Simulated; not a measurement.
**The substitutional impurity Si_Al in AlN (F-43m) at charge +1**

Aim: the structure, spin and electronic states of Si_Al in AlN (F-43m) with charge +1. The model is a cell of 54 host atoms with 1 Al taken out and 1 Si put in.

Calculated with an electronic-structure code; plane-wave PAW DFT, r2SCAN; relaxation and single points of a defect supercell at fixed charge in a uniform background.

## 1. The starting structure

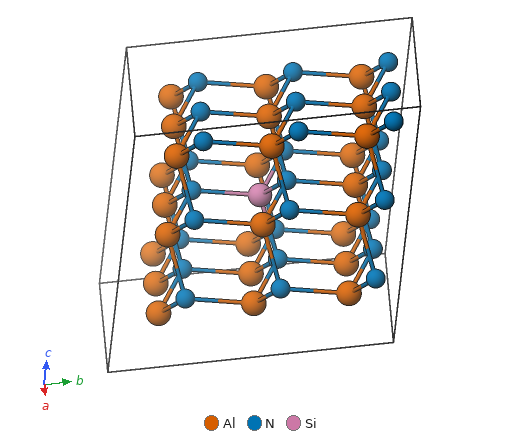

Start, viewed slightly off an axis; aluminium orange, nitrogen blue, silicon pink.

The cell holds 54 atoms: 26 Al, 27 N and 1 Si. Cell: a = 9.269 Å, b = 9.269 Å, c = 9.269 Å, α = 60.0°, β = 60.0°, γ = 60.0°. It derives from AlN (space group F-43m). Nearest the centre at fractional (0.333, 0.667, 0.667): Si35 at 0.00 Å, N34 at 1.89 Å, N30 at 1.89 Å, N18 at 1.89 Å, N36 at 1.89 Å, Al23 at 3.09 Å, Al31 at 3.09 Å, Al5 at 3.09 Å. The cell carries charge +1.

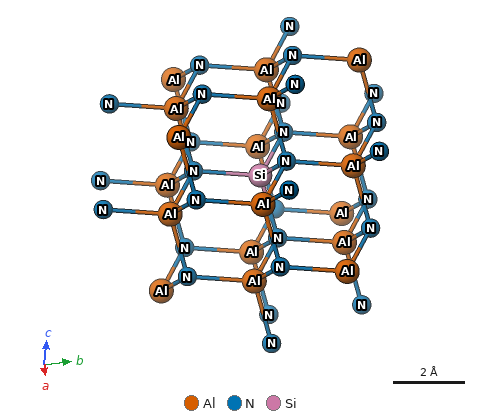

The atoms within 5 Å of the centre.

Structure file:

```xyz
54
Lattice="0.0000 6.5542 6.5542 6.5542 0.0000 6.5542 6.5542 6.5542 0.0000" Properties=species:S:1:pos:R:3 pbc="T T T"
Al    0.0000    0.0000    0.0000
N     1.0924    1.0924    1.0924
Al    2.1847    2.1847    0.0000
N     3.2771    3.2771    1.0924
Al    4.3695    4.3695    0.0000
N     5.4618    5.4618    1.0924
Al    2.1847    0.0000    2.1847
N     3.2771    1.0924    3.2771
Al    4.3695    2.1847    2.1847
N     5.4618    3.2771    3.2771
Al    6.5542    4.3695    2.1847
N     7.6466    5.4618    3.2771
Al    4.3695    0.0000    4.3695
N     5.4618    1.0924    5.4618
Al    6.5542    2.1847    4.3695
N     7.6466    3.2771    5.4618
Al    8.7389    4.3695    4.3695
N     9.8313    5.4618    5.4618
Al    0.0000    2.1847    2.1847
N     1.0924    3.2771    3.2771
Al    2.1847    4.3695    2.1847
N     3.2771    5.4618    3.2771
Al    4.3695    6.5542    2.1847
N     5.4618    7.6466    3.2771
Al    2.1847    2.1847    4.3695
N     3.2771    3.2771    5.4618
Al    4.3695    4.3695    4.3695
N     5.4618    5.4618    5.4618
Al    6.5542    6.5542    4.3695
N     7.6466    7.6466    5.4618
Al    4.3695    2.1847    6.5542
N     5.4618    3.2771    7.6466
Al    6.5542    4.3695    6.5542
N     7.6466    5.4618    7.6466
Si    8.7389    6.5542    6.5542
N     9.8313    7.6466    7.6466
Al    0.0000    4.3695    4.3695
N     1.0924    5.4618    5.4618
Al    2.1847    6.5542    4.3695
N     3.2771    7.6466    5.4618
Al    4.3695    8.7389    4.3695
N     5.4618    9.8313    5.4618
Al    2.1847    4.3695    6.5542
N     3.2771    5.4618    7.6466
Al    4.3695    6.5542    6.5542
N     5.4618    7.6466    7.6466
Al    6.5542    8.7389    6.5542
N     7.6466    9.8313    7.6466
Al    4.3695    4.3695    8.7389
N     5.4618    5.4618    9.8313
Al    6.5542    6.5542    8.7389
N     7.6466    7.6466    9.8313
Al    8.7389    8.7389    8.7389
N     9.8313    9.8313    9.8313
```

Known beforehand: the electronic dielectric constant, 4.64, and the static one, 8.51, computed on the host (DFPT, PBEsol, on the r2SCAN cell), and a cell off the functional's own equilibrium shifts the ionic part.

The cell's shortest repeat is 9.3 Å.

## 2. Relaxation, r2SCAN

Random displacements of about 0.05 Å break the site symmetry at the start, so that the relaxation can reach a distorted minimum if there is one. Forces are taken at one point at (¼, ¼, ¼). The cell holds 1 electron fewer than the neutral one, with a uniform background that keeps it neutral on the whole.

Input file qp1.relax/input.yaml:

```yaml
crystal:
  lattice:
    - [0.0, 6.55418986, 6.55418986]
    - [6.55418986, 0.0, 6.55418986]
    - [6.55418986, 6.55418986, 0.0]
  atoms:
    - { symbol: Al, position: [0.0, 0.0, 0.0] }
    - { symbol: "N", position: [0.08333333, 0.08333333, 0.08333333] }
    - { symbol: Al, position: [0.0, 0.0, 0.33333333] }
    - { symbol: "N", position: [0.08333333, 0.08333333, 0.41666667] }
    - { symbol: Al, position: [0.0, 0.0, 0.66666667] }
    - { symbol: "N", position: [0.08333333, 0.08333333, 0.75] }
    - { symbol: Al, position: [0.0, 0.33333333, 0.0] }
    - { symbol: "N", position: [0.08333333, 0.41666667, 0.08333333] }
    - { symbol: Al, position: [0.0, 0.33333333, 0.33333333] }
    - { symbol: "N", position: [0.08333333, 0.41666667, 0.41666667] }
    - { symbol: Al, position: [0.0, 0.33333333, 0.66666667] }
    - { symbol: "N", position: [0.08333333, 0.41666667, 0.75] }
    - { symbol: Al, position: [0.0, 0.66666667, 0.0] }
    - { symbol: "N", position: [0.08333333, 0.75, 0.08333333] }
    - { symbol: Al, position: [0.0, 0.66666667, 0.33333333] }
    - { symbol: "N", position: [0.08333333, 0.75, 0.41666667] }
    - { symbol: Al, position: [0.0, 0.66666667, 0.66666667] }
    - { symbol: "N", position: [0.08333333, 0.75, 0.75] }
    - { symbol: Al, position: [0.33333333, 0.0, 0.0] }
    - { symbol: "N", position: [0.41666667, 0.08333333, 0.08333333] }
    - { symbol: Al, position: [0.33333333, 0.0, 0.33333333] }
    - { symbol: "N", position: [0.41666667, 0.08333333, 0.41666667] }
    - { symbol: Al, position: [0.33333333, 0.0, 0.66666667] }
    - { symbol: "N", position: [0.41666667, 0.08333333, 0.75] }
    - { symbol: Al, position: [0.33333333, 0.33333333, 0.0] }
    - { symbol: "N", position: [0.41666667, 0.41666667, 0.08333333] }
    - { symbol: Al, position: [0.33333333, 0.33333333, 0.33333333] }
    - { symbol: "N", position: [0.41666667, 0.41666667, 0.41666667] }
    - { symbol: Al, position: [0.33333333, 0.33333333, 0.66666667] }
    - { symbol: "N", position: [0.41666667, 0.41666667, 0.75] }
    - { symbol: Al, position: [0.33333333, 0.66666667, 0.0] }
    - { symbol: "N", position: [0.41666667, 0.75, 0.08333333] }
    - { symbol: Al, position: [0.33333333, 0.66666667, 0.33333333] }
    - { symbol: "N", position: [0.41666667, 0.75, 0.41666667] }
    - { symbol: Si, position: [0.33333333, 0.66666667, 0.66666667] }
    - { symbol: "N", position: [0.41666667, 0.75, 0.75] }
    - { symbol: Al, position: [0.66666667, 0.0, 0.0] }
    - { symbol: "N", position: [0.75, 0.08333333, 0.08333333] }
    - { symbol: Al, position: [0.66666667, 0.0, 0.33333333] }
    - { symbol: "N", position: [0.75, 0.08333333, 0.41666667] }
    - { symbol: Al, position: [0.66666667, 0.0, 0.66666667] }
    - { symbol: "N", position: [0.75, 0.08333333, 0.75] }
    - { symbol: Al, position: [0.66666667, 0.33333333, 0.0] }
    - { symbol: "N", position: [0.75, 0.41666667, 0.08333333] }
    - { symbol: Al, position: [0.66666667, 0.33333333, 0.33333333] }
    - { symbol: "N", position: [0.75, 0.41666667, 0.41666667] }
    - { symbol: Al, position: [0.66666667, 0.33333333, 0.66666667] }
    - { symbol: "N", position: [0.75, 0.41666667, 0.75] }
    - { symbol: Al, position: [0.66666667, 0.66666667, 0.0] }
    - { symbol: "N", position: [0.75, 0.75, 0.08333333] }
    - { symbol: Al, position: [0.66666667, 0.66666667, 0.33333333] }
    - { symbol: "N", position: [0.75, 0.75, 0.41666667] }
    - { symbol: Al, position: [0.66666667, 0.66666667, 0.66666667] }
    - { symbol: "N", position: [0.75, 0.75, 0.75] }
  host:
    repeats: [3, 3, 3]
    atoms:
      - { symbol: Al, position: [0.0, 0.0, 0.0] }
      - { symbol: "N", position: [0.25, 0.25, 0.25] }
total_charge: 1
basis:
  ecutwfc: 500
  xc_grid: 2
hamiltonian:
  xc: r2scan
  pseudopotentials: { kind: paw, paw: { folder: soft_1 } }
kpoints:
  mp_grid: { grid: [1, 1, 1], shift: [0.25, 0.25, 0.25] }
scf:
  occupations: { method: fixed }
  max_iter: 100
output:
  forces: true
  charged_corrections:
    epsilon: 4.64
    static_epsilon: 8.51
    defect_position: [0.333333, 0.666667, 0.666667]
relax:
  f_tol: 0.02
  max_steps: 80
  random_displacement: { amplitude: 0.05, seed: 63 }
checkpoint:
  write: "../qp1.relax.run"
  compress: false
  write_wavefunctions: true
  write_every: 100000
```

Launch:

```bash
dft run input.yaml --threads 4 --pin off --max-ram 7536MiB --backend cpu --events-out ev --progress --plain --runs-dir out
```

Numbers of over 12 decimals in the logs are rounded to 6 here.

The log of the run:

```text
[... repeated set-up lines and file paths are left out, and long positions are rounded to six places ...]
Engine: dft, aarch64-unknown-linux-gnu
Pseudopotentials: kind: paw
Pseudopotential: Al, paw, valence charge 3, recommended cutoff 500 eV (meta_gga), soft_1/Al.paw
Pseudopotential: N, paw, valence charge 5, recommended cutoff 500 eV (meta_gga), soft_1/N.paw
Pseudopotential: Si, paw, valence charge 4, recommended cutoff 500 eV (meta_gga), soft_1/Si.paw
Functional definition: r2SCAN
  parameter k0 = 0.174
  parameter k1 = 0.065
  parameter a1 = 4.9479
  exchange = r2scan_x(k0 = k0, k1 = k1, a1 = a1)
  correlation = r2scan_c
Crystal: 54 atoms, lattice volume = 563.102 Å³
Basis set: ecut = 500 eV, 14331 PW (Γ), exchange–correlation on 144×144×144 points (8 copies of the dense FFT grid, shifted against one another)
Bands: 162, of which v1, the nominal top of the filled ones, is band 108 counted from 1 (107 counted from 0)
Symmetry: 1 space group operations
k-points: 1
Non-local potential: Al, projectors of the file, l = 0: 2, l = 1: 2, l = 2: 1
Non-local potential: N, projectors of the file, l = 0: 2, l = 1: 2, l = 2: 1
Non-local potential: Si, projectors of the file, l = 0: 2, l = 1: 2, l = 2: 1
PAW form: soft (Blöchl's): semilocal exchange-correlation on the pseudo side does not see the compensation charge
PAW frozen core: Al, regenerated for the run's functional (the file was generated under x = pbe(κ = 0.804, μ = 0.219515), c = pbe(β = 0.066725))
PAW frozen core: N, regenerated for the run's functional (the file was generated under x = pbe(κ = 0.804, μ = 0.219515), c = pbe(β = 0.066725))
PAW frozen core: Si, regenerated for the run's functional (the file was generated under x = pbe(κ = 0.804, μ = 0.219515), c = pbe(β = 0.066725))
PAW one-centre angular grid: Al, 302 points (default); XC on 160 Gauss nodes
PAW one-centre angular grid: N, 302 points (default); XC on 160 Gauss nodes
PAW one-centre angular grid: Si, 302 points (default); XC on 160 Gauss nodes
Initial density: superposition of atomic densities (chi_scale 0.1, normalization cell, long waves kept (reshape's long-wave potential 0.03 eV rms))
Initial wavefunctions: pseudopotential atomic-orbital guess
Functional: x = r2scan, c = r2scan; τ floored in thin density (d = 2e-4 eV/Å³)
SCF iter   1: F=—  HF=-25203.085172 eV  |F-HF|=—  |Δ(HF+E_count)|=         —  Δρ=1.41e-1  dr2=1.40e2  dr2_τ=1.54e1  ethr=3.10e-3  ⟨swp⟩=5.0  Hψ=536  notcnv=0  defer=50
preconditioner: auto → Resta (q_TF=auto, 2.326 Å⁻¹)  ε∞=3.2  [insulator: Δε(μ)=5.925 eV  Ē_g=15.337 eV  n_scr=112 (ndim 8)  ℏωp=23.0 eV  f_vac=0.000  ε∞_Penn≈3.2]
SCF iter   2: F=—  HF=-25167.900238 eV  |F-HF|=—  |Δ(HF+E_count)|=    3.52e1  Δρ=4.84e-2  dr2=9.17e0  dr2_τ=3.06e0  ethr=3.10e-3  ⟨swp⟩=3.0  Hψ=326  notcnv=0  defer=50
SCF iter   3: F=—  HF=-25170.514364 eV  |F-HF|=—  |Δ(HF+E_count)|=    2.61e0  Δρ=2.49e-2  dr2=2.24e0  dr2_τ=1.18e-1  ethr=3.10e-3  ⟨swp⟩=3.0  Hψ=255  notcnv=0  defer=50
SCF iter   4: F=—  HF=-25170.799886 eV  |F-HF|=—  |Δ(HF+E_count)|=   2.86e-1  Δρ=2.42e-3  dr2=2.60e-2  dr2_τ=3.31e-3  ethr=1.04e-3  ⟨swp⟩=3.0  Hψ=223  notcnv=0  defer=50
SCF iter   5: F=—  HF=-25170.800544 eV  |F-HF|=—  |Δ(HF+E_count)|=   6.58e-4  Δρ=9.75e-4  dr2=4.99e-3  dr2_τ=8.50e-4  ethr=1.20e-5  ⟨swp⟩=3.0  Hψ=259  notcnv=0  defer=52
SCF iter   6: F=—  HF=-25170.799730 eV  |F-HF|=—  |Δ(HF+E_count)|=   8.13e-4  Δρ=2.26e-4  dr2=3.18e-4  dr2_τ=2.31e-5  ethr=2.31e-6  ⟨swp⟩=2.0  Hψ=222  notcnv=0  defer=52
SCF iter   7: F=—  HF=-25170.799799 eV  |F-HF|=—  |Δ(HF+E_count)|=   6.82e-5  Δρ=5.61e-5  dr2=1.50e-5  dr2_τ=2.05e-6  ethr=1.47e-7  ⟨swp⟩=2.0  Hψ=222  notcnv=0  defer=52
SCF iter   8: F=-25170.799798 eV  HF=-25170.799800 eV  |F-HF|=2.51e-6  |Δ(HF+E_count)|=   1.59e-6  Δρ=2.76e-5  dr2=3.89e-6  dr2_τ=6.77e-7  ethr=4.63e-9  ⟨swp⟩=4.0  Hψ=456  notcnv=0
SCF 1 converged in 8 iterations: F = -25170.799798 eV  dr2 = 3.89e-6
  greatest PAW one-centre occupation: 0.798 electrons in one spin orbital (limit 2), on the N atom at site 5 (counted from 0), in its partial waves of l = 0
relax step   1: F+E_penalty+E_count = -25170.79979777 eV  Δ(F+E_penalty+E_count) = +0.000e0 eV  max|allowed force component| = 2.264e0 eV/Å  Δτ_max = 0.0000 Å  (8 SCF iters, dr2 threshold 1.00e-5 eV, accepted)
[... the SCF cycles and remarks between the steps are left out from here to the last step ...]
relax step   2: F+E_penalty+E_count = -25172.14185771 eV  Δ(F+E_penalty+E_count) = -1.342e0 eV  max|allowed force component| = 1.220e0 eV/Å  Δτ_max = 0.0680 Å  (5 SCF iters, dr2 threshold 1.00e-4 eV, accepted)
relax step   3: F+E_penalty+E_count = -25172.68800353 eV  Δ(F+E_penalty+E_count) = -5.461e-1 eV  max|allowed force component| = 1.265e-1 eV/Å  Δτ_max = 0.0529 Å  (5 SCF iters, dr2 threshold 9.30e-5 eV, accepted)
relax step   4: F+E_penalty+E_count = -25172.69066630 eV  Δ(F+E_penalty+E_count) = -2.663e-3 eV  max|allowed force component| = 1.610e-2 eV/Å  Δτ_max = 0.0073 Å  (5 SCF iters, dr2 threshold 1.00e-6 eV, accepted)
iter 1 solved again at ethr=9.82e-11 eV; its pass at ethr=3.10e-3 eV (dr2=2.12e-7 eV) is discarded
SCF iter   1: F=—  HF=-25172.690666 eV  |F-HF|=—  |Δ(HF+E_count)|=         —  Δρ=6.58e-6  dr2=2.12e-7  dr2_τ=1.55e-8  ethr=9.82e-11  ⟨swp⟩=1.0  Hψ=382  notcnv=0  defer=50
SCF iter   2: F=-25172.690666 eV  HF=-25172.690666 eV  |F-HF|=1.62e-8  |Δ(HF+E_count)|=   1.34e-8  Δρ=3.55e-6  dr2=6.03e-8  dr2_τ=2.90e-9  ethr=4.63e-11  ⟨swp⟩=2.0  Hψ=462  notcnv=0
SCF 5 converged in 2 iterations: F = -25172.690666 eV  dr2 = 6.03e-8
relax step   5: F+E_penalty+E_count = -25172.69066634 eV  Δ(F+E_penalty+E_count) = -4.263e-8 eV  max|allowed force component| = 1.612e-2 eV/Å  Δτ_max = 0.0000 Å  (2 SCF iters, accepted)
NSCF: frozen V_eff on 1 k-points
the band table was solved once a step of the walk had ended and its energy, with any forces and stress, was formed, with the checks that follow a solve (971 applications of the Hamiltonian). They found nothing against the state; [...]
iter 1 solved again at ethr=2.79e-11 eV; its pass at ethr=3.10e-3 eV (dr2=6.03e-8 eV) is discarded
SCF iter   1: F=—  HF=-25172.690666 eV  |F-HF|=—  |Δ(HF+E_count)|=         —  Δρ=3.55e-6  dr2=6.03e-8  dr2_τ=2.90e-9  ethr=2.79e-11  ⟨swp⟩=1.0  Hψ=453  notcnv=0
SCF iter   2: F=-25172.690666 eV  HF=-25172.690666 eV  |F-HF|=7.83e-9  |Δ(HF+E_count)|=   1.41e-8  Δρ=2.24e-6  dr2=2.41e-8  dr2_τ=5.45e-10  ethr=2.79e-11  ⟨swp⟩=3.0  Hψ=342  notcnv=0
SCF 6 converged in 2 iterations: F = -25172.690666 eV  dr2 = 2.41e-8
NSCF: frozen V_eff on 1 k-points
the band table was solved once a step of the walk had ended and its energy, with any forces and stress, was formed, with the checks that follow a solve (645 applications of the Hamiltonian). They found nothing against the state; [...]
SCF converged after 2 iterations
Free energy (F): -25172.690666 eV
Harris-Foulkes:  -25172.690666 eV  (|F-HF|=7.83e-9)
Internal energy: -25172.690666 eV  (E = F + TS)
E sigma→0 (E₀):  -25172.690666 eV
Fermi energy:    6.749535 eV
--- Per-component energies (eV) ---
  E_band       = 314.006278
  E_kinetic    = 4267.129693
  E_local      = -5711.855226  (includes V_loc(G=0)·N_el)
  E_nonlocal   = 1181.989958
  E_hartree    = 2127.182072
  E_xc         = -2606.175502
  E_vxc        = -3186.316637  (∫ρ·V_xc dr)
  E_paw        = -16376.345261  (= ΣΔE_a)
  E_vpaw       = -661.030862  (= ΣTr[D̂ρ^β])
  E_aug_tail   = -0.000158  (compensation charges beyond the density's cutoff)
  E_vtau       = 169.725158  (kinetic-family band-sum trace: ∫τ·v_τ [+ j·A + Jᵃ·Aᵃ] dr)
  E_ewald      = -8052.178750
  E_core_change = -2.437493  (= ΣΔE_core)
  E_smearing   = -0.000000  (= −TS)
  E_closure    = -0.000000  (closes the sum)
  E_deformation_potential = 17.202000  (in the stress; not in F)
  Σ components = -25172.690666   (vs F -25172.690666, Δ=0.00e0)
--- Forces (eV/Å), atoms counted from 1 ---
  atom   1  Al     0.00887744    -0.00244788    -0.00014240
  atom   2  N     -0.00614438     0.00027171     0.00352679
  [... 2 atoms left out ...]
  atom   5  Al     0.00501882    -0.00244579    -0.00774795
  [... 7 atoms left out ...]
  atom  13  Al    -0.00140112    -0.00042260     0.00189180
  [... 4 atoms left out ...]
  atom  18  N     -0.00446857     0.00500550     0.00376320
  [... 4 atoms left out ...]
  atom  23  Al    -0.00087713    -0.00129461    -0.00249781
  [... 6 atoms left out ...]
  atom  30  N      0.00441293    -0.00319562     0.01634671
  atom  31  Al    -0.00358360    -0.00147069     0.00159174
  [... 2 atoms left out ...]
  atom  34  N      0.01067358     0.01017847    -0.00501550
  atom  35  Si    -0.01097081    -0.00314902    -0.00810800
  atom  36  N      0.00276319     0.00419341     0.00800769
  [... 16 atoms left out ...]
  atom  53  Al     0.00476571     0.00010405     0.00192355
  [... 1 atom left out ...]
  max |Σ_I F_I| component: 1.15e-2 eV/Å
--- Charged-cell corrections in eV (Makov–Payne, q = +1.000 e, ε = 8.510) ---
  F (periodic)     = -25172.690666  (uncorrected; the corrections below are reported, never added to it)
  E_corr1          = +0.295917  (monopole, q²α_M/2εL)
  F Makov-Payne    = -25172.394750  (F + E_corr1; no measured alignment; for a localised charge, not one spread in a band: unchecked)
  no potential alignment in this run, which stands beside a crystal: run the host's input off dft write-host-input, and read the two finished runs by dft place-levels (neither reads a slab, a wire or a sheet, whose cell leaves a vacuum)
--- Band table (eV) ---
  k-point 0: bands = ["-9.2654", "-8.4228", "-7.9775", "-7.8271", [... 154 left out ...] "17.8449", "17.8456", "18.5426", "18.5449"]
--- Relaxed structure (5 steps of the walk, 5 accepted, 0 SCFs on fresh bases) ---
  F+E_penalty+E_count = -25172.69066634 eV   max|allowed force component| = 1.612e-2 eV/Å
  atoms:
    - { symbol: Al, position: [-0.000823, 0.000169, 0.000669] }
    - { symbol: N, position: [0.083137, 0.083239, 0.083729] }
    [... 2 atoms left out ...]
    - { symbol: Al, position: [0.000584, 0.001773, 0.665326] }
    [... 7 atoms left out ...]
    - { symbol: Al, position: [0.000494, 0.664847, 0.002309] }
    [... 4 atoms left out ...]
    - { symbol: N, position: [0.097606, 0.745127, 0.745627] }
    [... 4 atoms left out ...]
    - { symbol: Al, position: [0.331479, 0.001856, 0.665329] }
    [... 6 atoms left out ...]
    - { symbol: N, position: [0.411713, 0.430989, 0.745638] }
    - { symbol: Al, position: [0.331449, 0.664854, 0.002359] }
    [... 2 atoms left out ...]
    - { symbol: N, position: [0.411718, 0.745112, 0.431479] }
    - { symbol: Si, position: [0.332989, 0.666425, 0.666906] }
    - { symbol: N, position: [0.411579, 0.744997, 0.745525] }
    [... 16 atoms left out ...]
    - { symbol: Al, position: [0.668447, 0.664868, 0.665328] }
    [... 1 atom left out ...]
```

Elapsed: 44 s, on 4 threads of Arm Neoverse V1, shared host; peak memory 1.2 GiB.

Relaxation path:

| step | energy less that of the first step (eV) | largest force component (eV/Å) |
| --- | --- | --- |
| 1 | 0.0000 | 2.2639 |
| 2 | -1.3421 | 1.2201 |
| 3 | -1.8882 | 0.1265 |
| 4 | -1.8909 | 0.0161 |
| 5 | -1.8909 | 0.0161 |

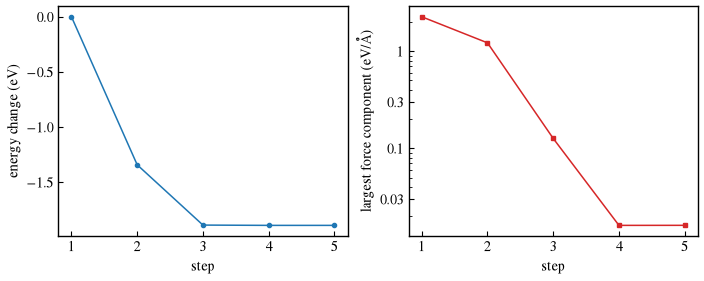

Energy and largest force along the relaxation.

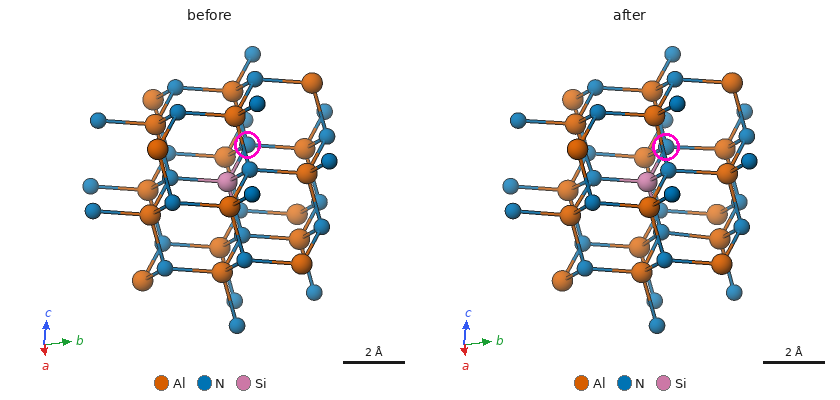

Before and after: the atoms that start within 5 Å of the centre. N18, which moves most, is ringed if it is among them.

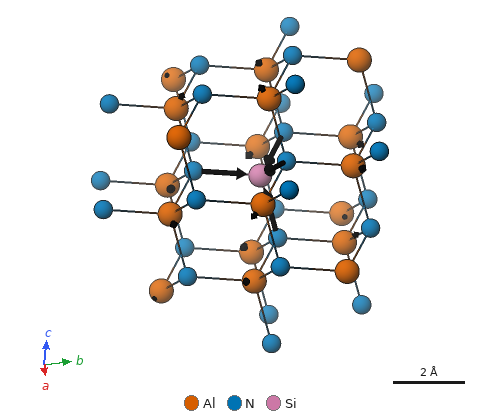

Displacements in the relaxation from the typed sites near the centre, exaggerated, the mean shift taken out; the longest in the cell stands for 0.11 Å.

The atoms that moved most (Å, from the sites as typed, ahead of the random displacement, the mean shift of all atoms taken out):

| atom | dx | dy | dz | length |
| --- | --- | --- | --- | --- |
| N18 | -0.061 | 0.065 | 0.065 | 0.110 |
| N34 | 0.065 | 0.065 | -0.061 | 0.110 |
| N30 | 0.065 | -0.061 | 0.064 | 0.110 |
| N36 | -0.063 | -0.063 | -0.063 | 0.109 |
| Al17 | -0.022 | -0.005 | -0.005 | 0.023 |
| Al33 | -0.005 | -0.005 | -0.022 | 0.023 |
| Al29 | -0.005 | -0.022 | -0.005 | 0.023 |
| Al31 | 0.003 | 0.003 | -0.021 | 0.022 |

The largest force component ends at 0.0161 eV/Å, within the tolerance of 0.02 eV/Å. The energy fell by 1.89 eV, counted from the randomly displaced start.

Neighbours of Si35 at the end:

| atom | distance (Å) |
| --- | --- |
| N18 | 1.781 |
| N34 | 1.782 |
| N30 | 1.782 |
| N36 | 1.784 |
| Al5 | 3.095 |
| Al23 | 3.095 |
| Al53 | 3.095 |
| Al25 | 3.095 |
| Al31 | 3.095 |
| Al51 | 3.095 |
| Al21 | 3.095 |
| Al13 | 3.095 |
| Al29 | 3.096 |
| Al47 | 3.096 |
| Al33 | 3.096 |
| Al17 | 3.096 |

(Part 1 of 2 ends here.)

[Logs are printed without paths, hosts, clocks, repeated set-up lines and the standing remarks that a program may print on its own settings, such as how far it seeks lower states.]

[Hosts, paths, dates, database ids (printed as entryN), source tags and the programs' standing remarks are cut or masked in the printed files.]

[A defect's name tells the site on which it was built; relaxed atoms can leave that site.]

[For some hosts the program warned that the k-mesh of the response run may be too coarse for force constants and the static dielectric constant; such warnings are not shown here.]
